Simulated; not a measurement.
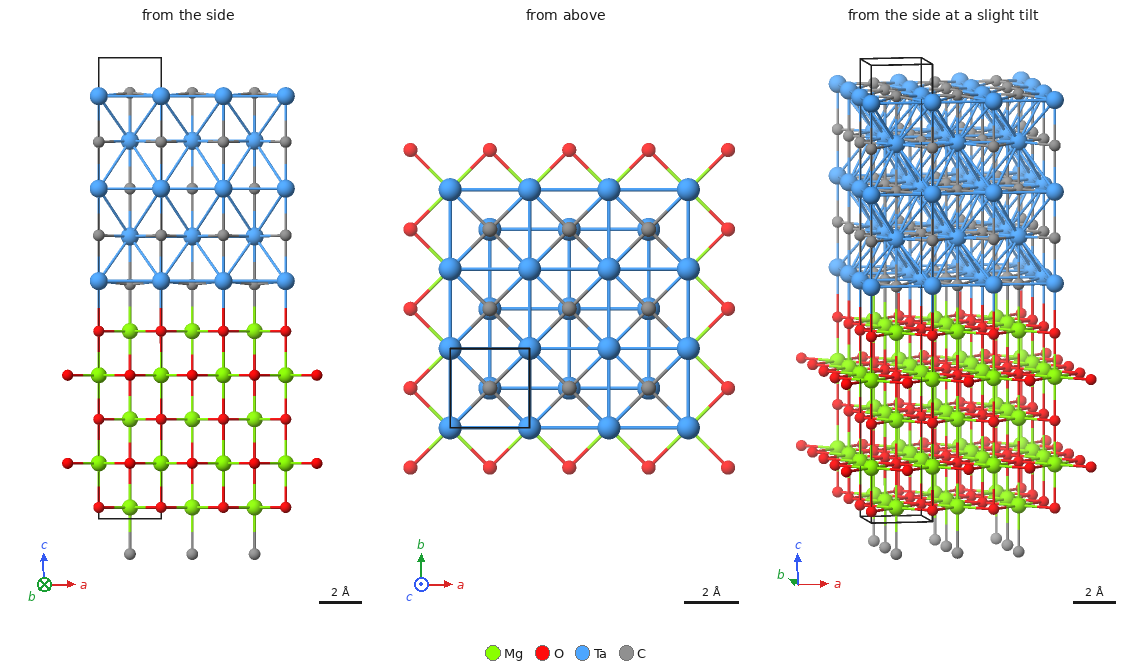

A ball-and-stick picture of a periodic stack of two materials, seen from the side, from above and from the side at a slight tilt; the box is the simulation cell in a reduced setting, and 3×3 cells are drawn in the plane (a layer on the cell's face shows at both ends).

What does the stack consist of?

MgO (1 0 0) (Fm-3m, 10 atoms) and TaC (1 0 0) (Fm-3m, 10 atoms).

Give the in-plane cell and the period of the stack.

The in-plane vectors are 2.98 and 2.98 Å long, those of MgO, to which TaC is strained; the stack repeats after 22.1 Å.

The atoms and the stacking vector were relaxed with the program, DFT PBEsol, scalar-relativistic, plane waves, PAW, the in-plane cell held. The two parents, named as they started, are listed structures, not always the stable forms, and thin layers can change their stacking on relaxation.

The PBEsol cell relaxation behind this (20 atoms in its input) needed 14 min (wall time) on 2 threads of Intel Xeon at 2.5 GHz (Skylake/Cascade Lake), with a peak memory of 1.4 GiB. The host was shared with other jobs. The program was a development build.
